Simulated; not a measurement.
# Na₃AlAs₂ seen along its three axes

Na₃AlAs₂ in the orthorhombic space group Ibam, a = 6.991 Å, b = 13.688 Å and c = 6.220 Å. The picture shows the structure after relaxing cell and atoms with PBE.

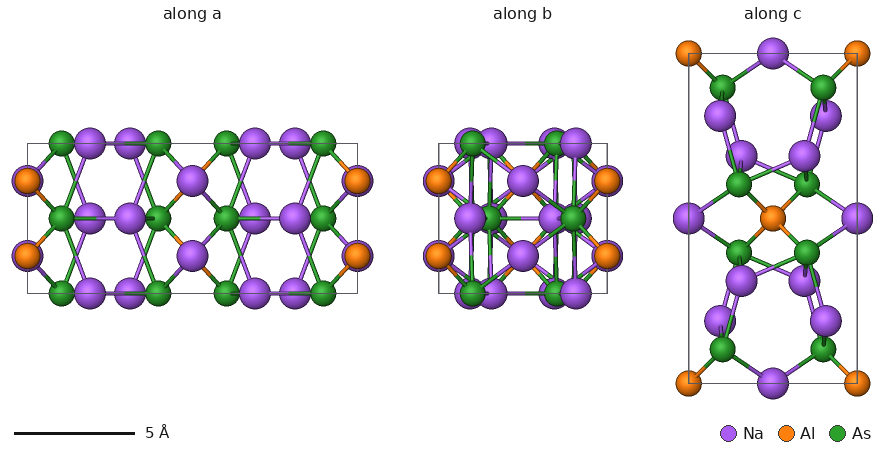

All three outlines are rectangles: b and c (13.69 by 6.22 Å) down a, a and c (6.99 by 6.22 Å) down b and a and b (6.99 by 13.69 Å) down c.

Atoms that lie behind one another merge in such a view: the 42 balls drawn show at 30 places down a, 27 places down b and 25 places down c.

The structure is taken as given: this run doesn't tell whether it is the form that the compound takes at room conditions.

Run time: 2.7 min on 1 thread of AMD EPYC 7R43 (Zen 3), shared host (cell relaxation, PBE, Na3AlAs2, 12 atoms, k-mesh 6×6×6, cutoff 420 eV).
